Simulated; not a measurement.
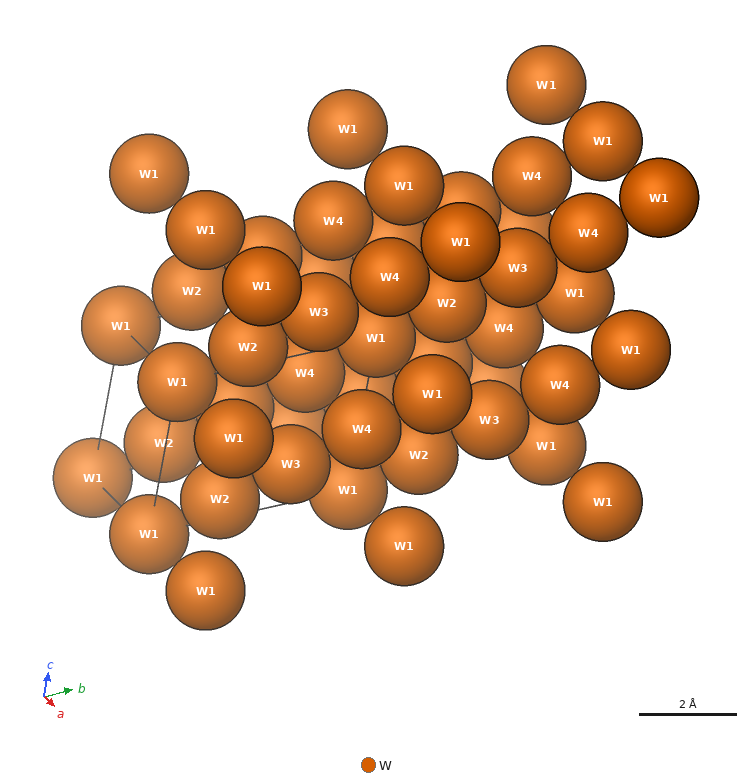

*The input geometry (spheres-only view of the cell of the calculation, repeated 2 × 2 × 2, seen slightly off an axis; atoms are numbered from 1 in the order of the input).*

Geometry relaxation, with input and output: W

W (4 atoms in the cell), computed with DFT PBE, scalar-relativistic, plane waves, PAW, no spin polarisation.

The structure derives from a Materials Project entry. It belongs to a series of runs on one base structure; here: 0 of 4 W sites taken by Ta, cell and atoms relaxed. Figures and captions count atoms from 1; the log counts them from 0 in places.

### Input file
```yaml
crystal:
  lattice:
    - [0.0, -3.1835631541, 3.1835631541]
    - [3.1835631541, -3.1835631541, 0.0]
    - [3.1835631541, 0.0, 3.1835631541]
  atoms:
    - { symbol: W, position: [0.0, 0.0, 0.0] }
    - { symbol: W, position: [0.25, 0.25, 0.25] }
    - { symbol: W, position: [0.5, 0.5, 0.5] }
    - { symbol: W, position: [0.75, 0.75, 0.75] }
basis:
  ecutwfc: 420
kpoints:
  mp_grid: { grid: [12, 12, 12] }
hamiltonian:
  xc: pbe
scf:
  occupations: { method: gaussian, width: 0.1 }
output:
  forces: true
  stress: true
  eigenvalues: true
relax:
  adjacent_minimum: "off"
  f_tol: 0.015
  max_steps: 60
  cell: { stress_tol: 0.15 }
```

Launch command:
```bash
dft run input.yaml --threads 1 --pin off --max-ram 2560MiB --backend cpu --events-out ev --progress --plain --runs-dir out
```

### Output
```
Engine: dft, x86_64-unknown-linux-gnu
Pseudopotentials: kind: paw
Pseudopotential: W, paw, valence charge 14, recommended cutoff 420 eV (normal), W.paw
Functional definition: PBE
  parameter kappa = 0.804
  parameter beta = 0.06672455060314922
  exchange = pbe_x(kappa = kappa, mu = beta*pi^2/3)
  correlation = pbe_c(beta = beta)
Crystal: 4 atoms, lattice volume = 64.531 Å³
Basis set: ecut = 420 eV, 1243 PW (Γ), exchange–correlation on 64×64×64 points (8 copies of the dense FFT grid, shifted against one another)
Bands: 34, of which v1, the nominal top of the filled ones, is band 28 counted from 1 (27 counted from 0)
Symmetry: 192 space group operations
Space group: Im-3m (ITA 229), of the structure as read, at distance tolerance 4.0e-5 Å
k-points: 72 of 1728
Non-local potential: W, projectors of the file, l = 0: 3, l = 1: 2, l = 2: 2, l = 3: 1
PAW form: soft (Blöchl's): semilocal exchange-correlation on the pseudo side does not see the compensation charge
PAW one-centre angular grid: W, 590 points (default); XC on 64 Gauss nodes
Initial density: superposition of atomic densities (neutral atoms: chi_scale 0, normalization atom), corrected by the library's trained network
Initial wavefunctions: pseudopotential atomic-orbital guess
Functional: x = pbe(κ = 0.804, μ = 0.2195149727645171), c = pbe(β = 0.06672455060314922)
SCF iter   1: F=—  HF=-41539.295096 eV  |F-HF|=—  |Δ(HF+E_count)|=         —  Δρ=1.62e-3  dr2=5.81e-4  ethr=1.77e-3  ⟨swp⟩=4.8  Hψ=9352  notcnv=0
preconditioner: auto → Kerker (q_TF=auto, 2.665 Å⁻¹)  [metal: Δε(μ)=0.035 eV  Ē_g=5.159 eV  σ=0.100 eV  W_gap=0.20  n_scr=14 (ndim 8)  ℏωp=22.6 eV  f_vac=0.000  D(μ)=1.98/eV (n_scr^D=14)]
SCF iter   2: F=—  HF=-41539.295152 eV  |F-HF|=—  |Δ(HF+E_count)|=   5.65e-5  Δρ=9.45e-4  dr2=2.12e-4  ethr=1.04e-6  ⟨swp⟩=2.1  Hψ=5068  notcnv=0
SCF iter   3: F=—  HF=-41539.295286 eV  |F-HF|=—  |Δ(HF+E_count)|=   1.33e-4  Δρ=1.12e-4  dr2=2.98e-6  ethr=3.79e-7  ⟨swp⟩=2.0  Hψ=4080  notcnv=0
SCF iter   4: F=—  HF=-41539.295260 eV  |F-HF|=—  |Δ(HF+E_count)|=   2.59e-5  Δρ=2.88e-5  dr2=2.67e-7  ethr=5.32e-9  ⟨swp⟩=2.0  Hψ=3995  notcnv=0
iter 5 did not close the SCF: its close was put off for the readings that it lacked (scf_convergence_deferred on its scf_iter line)
SCF iter   5: F=-41539.295260 eV  HF=-41539.295260 eV  |F-HF|=3.42e-10  |Δ(HF+E_count)|=   5.98e-8  Δρ=4.34e-6  dr2=6.51e-9  ethr=4.77e-10  ⟨swp⟩=1.0  Hψ=2436  notcnv=0
SCF iter   6: F=-41539.295260 eV  HF=-41539.295260 eV  |F-HF|=0.00e0  |Δ(HF+E_count)|=  6.55e-11  Δρ=5.19e-7  dr2=6.71e-11  ethr=1.16e-11  ⟨swp⟩=3.8  Hψ=7704  notcnv=0
SCF 1 converged in 6 iterations: F = -41539.295260 eV  dr2 = 6.71e-11
  greatest PAW one-centre occupation: 1.000 electrons in one spin orbital (limit 2), on the W atom at site 3 (counted from 0), in its partial waves of l = 0
relax step   1: F+E_penalty+E_count = -41539.29525971 eV  Δ(F+E_penalty+E_count) = +0.000e0 eV  max|allowed force component| = 9.394e-27 eV/Å  Δτ_max = 0.0000 Å  P = +0.066 GPa  Ω = 64.531 Å³  (6 SCF iters, dr2 threshold 1.00e-7 eV, accepted)
Initial density: handed on by an earlier stage of this run
Initial wavefunctions: pseudopotential atomic-orbital guess (no wavefunctions were taken with the density)
iter 1 solved again at ethr=4.14e-9 eV; its pass at ethr=3.10e-3 eV (dr2=2.32e-6 eV) is discarded
SCF iter   1: F=—  HF=-41539.295266 eV  |F-HF|=—  |Δ(HF+E_count)|=         —  Δρ=5.23e-7  dr2=6.55e-11  ethr=4.14e-9  ⟨swp⟩=4.2  Hψ=17047  notcnv=0
preconditioner: auto → Kerker (q_TF=auto, 2.665 Å⁻¹)  [metal: Δε(μ)=0.035 eV  Ē_g=5.162 eV  σ=0.100 eV  W_gap=0.19  n_scr=14 (ndim 8)  ℏωp=22.6 eV  f_vac=0.000  D(μ)=1.98/eV (n_scr^D=14)]
iter 2 did not close the SCF: its close was put off for the readings that it lacked (scf_convergence_deferred on its scf_iter line)
SCF iter   2: F=-41539.295260 eV  HF=-41539.295260 eV  |F-HF|=7.28e-12  |Δ(HF+E_count)|=   6.31e-6  Δρ=3.09e-7  dr2=2.67e-11  ethr=1.00e-12  ⟨swp⟩=3.0  Hψ=5122  notcnv=0
iter 3 did not close the SCF: its close was put off for the readings that it lacked (scf_convergence_deferred on its scf_iter line)
SCF iter   3: F=-41539.295260 eV  HF=-41539.295260 eV  |F-HF|=7.28e-12  |Δ(HF+E_count)|=  1.46e-11  Δρ=5.19e-8  dr2=3.79e-13  ethr=1.00e-12  ⟨swp⟩=1.0  Hψ=2448  notcnv=0
iter 4 did not close the SCF: its close was put off for the readings that it lacked (scf_convergence_deferred on its scf_iter line)
SCF iter   4: F=-41539.295260 eV  HF=-41539.295260 eV  |F-HF|=1.46e-11  |Δ(HF+E_count)|=  7.28e-12  Δρ=2.04e-8  dr2=3.96e-14  ethr=1.00e-12  ⟨swp⟩=1.0  Hψ=2448  notcnv=0
iter 5 did not close the SCF: its close was put off for the readings that it lacked (scf_convergence_deferred on its scf_iter line)
SCF iter   5: F=-41539.295260 eV  HF=-41539.295260 eV  |F-HF|=1.46e-11  |Δ(HF+E_count)|=  3.64e-11  Δρ=1.22e-9  dr2=2.77e-16  ethr=1.00e-12  ⟨swp⟩=1.0  Hψ=2448  notcnv=0
SCF iter   6: F=-41539.295260 eV  HF=-41539.295260 eV  |F-HF|=0.00e0  |Δ(HF+E_count)|=    0.00e0  Δρ=3.67e-10  dr2=3.41e-17  ethr=1.00e-12  ⟨swp⟩=1.1  Hψ=5197  notcnv=0
SCF 2 converged in 6 iterations: F = -41539.295260 eV  dr2 = 3.41e-17
relax step   2: F+E_penalty+E_count = -41539.29525971 eV  Δ(F+E_penalty+E_count) = -1.455e-11 eV  max|allowed force component| = 1.044e-27 eV/Å  Δτ_max = 0.0000 Å  P = +0.066 GPa  Ω = 64.531 Å³  stress off target by 6.65e-2 GPa  SCF on the basis re-selected at this cell (its energy is not comparable with the rows above)  (6 SCF iters)
```

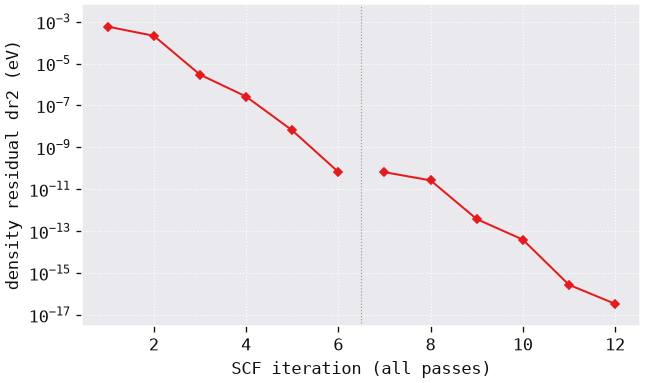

*Convergence of the self-consistent field: density residual dr2 against the SCF iteration. The dotted lines part the SCF passes of the relaxation: geometry steps, rejected trials and re-solves on a re-selected basis.*

The passes take 6 and 6 iterations.

```
basis re-selected at this cell: Δ(F+E_penalty+E_count) = -1.455e-11 eV, ΔP = +0.000 GPa vs the last step (what re-selecting the basis moved, of the pressure what is left beyond the Pulay correction that the steps carried, after the strain that the cell walked since its last selection, with what the two solves' SCF thresholds leave and, on support functions, any second-order correction that the steps lacked; it is no measure of the basis error at this ecutwfc). This SCF's stress stands 6.65e-2 GPa from its target on what of the cell is left free (relax.cell.stress_tol is 1.50e-1 GPa) and its largest allowed force component is 1.04e-27 eV/Å (relax.f_tol is 1.50e-2 eV/Å): within both
SCF converged after 6 iterations
Free energy (F): -41539.295260 eV
Harris-Foulkes:  -41539.295260 eV  (|F-HF|=0.00e0)
Internal energy: -41539.285352 eV  (E = F + TS)
E sigma→0 (E₀):  -41539.290306 eV
Entropy (-TS):   -0.009908 eV (-2.477 meV/atom)
Fermi energy:    22.199924 eV
--- Per-component energies (eV) ---
  E_band       = -349.846450
  E_kinetic    = 1797.995099
  E_local      = -2442.804066  (includes V_loc(G=0)·N_el)
  E_nonlocal   = 0.991566
  E_hartree    = 873.997823
  E_xc         = -1067.339076
  E_vxc        = -954.592832  (∫ρ·V_xc dr)
  E_paw        = -34249.532849  (= ΣΔE_a)
  E_vpaw       = -499.431611  (= ΣTr[D̂ρ^β])
  E_aug_tail   = -0.000253  (compensation charges beyond the density's cutoff)
  E_ewald      = -6452.593597
  E_smearing   = -0.009908  (= −TS)
  E_closure    = -0.000000  (closes the sum)
  Σ components = -41539.295260   (vs F -41539.295260, Δ=0.00e0)
--- Forces (eV/Å), atoms counted from 1 ---
  atom   1  W      0.00000000     0.00000000    -0.00000000
  atom   2  W      0.00000000     0.00000000    -0.00000000
  atom   3  W     -0.00000000    -0.00000000     0.00000000
  atom   4  W     -0.00000000     0.00000000    -0.00000000
  max |Σ_I F_I| component: 7.77e-28 eV/Å
--- Stress (GPa, compression-positive) ---
        0.066500      -0.000000      -0.000000
        0.000000       0.066500      -0.000000
       -0.000000      -0.000000       0.066500
  P = ⅓ Tr σ = 0.0665 GPa (0.665 kbar)
--- Band table (eV; the first three rows and the last of 72) ---
  k-point 0: bands = ["-51.9550", "-51.8218", "-51.8218", "-51.7371", "-16.4359", "-16.4359", "-16.4359", "-16.1950", "-16.1950", "-16.1950", "-16.1950", "-16.1950", "-16.1950", "-15.5803", "-15.5803", "-15.5803", "12.6438", "16.4774", "16.4774", "19.2526", "19.2526", "19.2526", "19.2526", "19.2526", "19.2526", "20.9658", "20.9658", "20.9658", "24.3850", "24.3850", "25.3948", "25.3948", "25.3948", "25.3948"]
  k-point 1: bands = ["-51.9519", "-51.8225", "-51.8220", "-51.7394", "-16.4385", "-16.4385", "-16.4087", "-16.3456", "-16.2706", "-16.2706", "-16.1128", "-16.1128", "-16.0356", "-15.6171", "-15.5840", "-15.5840", "12.7678", "16.5597", "16.5597", "18.7569", "19.0565", "19.0565", "19.4518", "19.4518", "19.4995", "20.9094", "20.9094", "21.1065", "24.3254", "24.3254", "25.3583", "25.3583", "25.3610", "25.3610"]
  k-point 2: bands = ["-51.9428", "-51.8254", "-51.8216", "-51.7463", "-16.4650", "-16.4456", "-16.4456", "-16.3363", "-16.3363", "-16.3308", "-16.0279", "-16.0279", "-15.8918", "-15.7213", "-15.5952", "-15.5952", "13.1284", "16.8010", "16.8010", "18.2546", "18.9080", "18.9080", "19.3335", "19.6019", "19.6019", "20.7338", "20.7338", "21.5293", "24.1999", "24.1999", "24.6389", "25.2474", "25.2474", "25.2638"]
  k-point 71: bands = ["-51.8343", "-51.8343", "-51.8343", "-51.8343", "-16.5908", "-16.5908", "-16.5908", "-16.5908", "-15.9896", "-15.9896", "-15.9896", "-15.9896", "-15.7212", "-15.7212", "-15.7212", "-15.7212", "16.6405", "16.6405", "16.6405", "16.6405", "19.6710", "19.6710", "19.6710", "19.6710", "20.1447", "20.1447", "20.1447", "20.1447", "23.1995", "23.1995", "23.1995", "23.1995", "25.8598", "25.8598"]
--- Relaxed structure (1 steps of the walk, 1 accepted, 1 SCFs on fresh bases) ---
  F+E_penalty+E_count = -41539.29525971 eV   max|allowed force component| = 1.044e-27 eV/Å   (the final SCF, on the basis selected at the relaxed cell)
  cell:  # Å, volume = 64.5313 Å³
    - [0.0, -3.1835631541, 3.1835631541]
    - [3.1835631541, -3.1835631541, 0.0]
    - [3.1835631541, 0.0, 3.1835631541]
  atoms:
    - { symbol: W, position: [0.0, 0.0, 0.0] }
    - { symbol: W, position: [0.25000000000000006, 0.25000000000000006, 0.25000000000000006] }
    - { symbol: W, position: [0.5000000000000001, 0.5000000000000001, 0.5000000000000001] }
    - { symbol: W, position: [0.7500000000000001, 0.7500000000000001, 0.7500000000000001] }
```

### Trajectory as extended XYZ (Å, eV, eV/Å), 2 frames, from step=1 to step=2
```
4
Lattice="0.0000 -3.1836 3.1836 3.1836 -3.1836 0.0000 3.1836 0.0000 3.1836" Properties=species:S:1:pos:R:3:forces:R:3 step=1 energy=-41539.29526 pressure_GPa=0.07
W     0.0000    0.0000    0.0000    0.0000   0.0000   0.0000
W     1.5918   -1.5918    1.5918    0.0000   0.0000   0.0000
W     3.1836   -3.1836    3.1836    0.0000   0.0000   0.0000
W     4.7753   -4.7753    4.7753    0.0000   0.0000   0.0000
4
Lattice="0.0000 -3.1836 3.1836 3.1836 -3.1836 0.0000 3.1836 0.0000 3.1836" Properties=species:S:1:pos:R:3:forces:R:3 step=2 energy=-41539.29526 pressure_GPa=0.07
W     0.0000    0.0000    0.0000    0.0000   0.0000   0.0000
W     1.5918   -1.5918    1.5918    0.0000   0.0000   0.0000
W     3.1836   -3.1836    3.1836    0.0000   0.0000   0.0000
W     4.7753   -4.7753    4.7753    0.0000   0.0000   0.0000
```

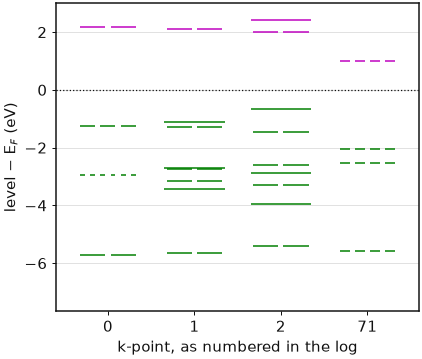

*Kohn–Sham levels near the Fermi level (dotted) at the few k-points that the log prints; levels within 0.02 eV of each other stand side by side.*

The system is metallic on the full mesh.

### Results in brief

| quantity | value |
| --- | --- |
| outcome | converged |
| space group (tolerance 0.01 Å) | Im-3m (229) |
| electrons treated | 56 |
| free energy | −41539.2953 eV |
| Fermi energy | 22.200 eV |
| gap on the k-point mesh | none (metallic) |
| pressure | 0.07 GPa |
| final volume | 64.53 Å³ |
| largest force (length of the vector) at the end | under 0.001 eV/Å |
| final cell | a = 4.502 Å, b = 4.502 Å, c = 4.502 Å, α = 60.00°, β = 60.00°, γ = 60.00° |
| hardware | 1 thread of Intel Xeon (Granite Rapids), 192 GiB of memory available, shared host |
| wall time | 8.3 s |
| peak memory | 0.46 GiB |

### Remarks

Spin–orbit coupling is left out, which matters for W.
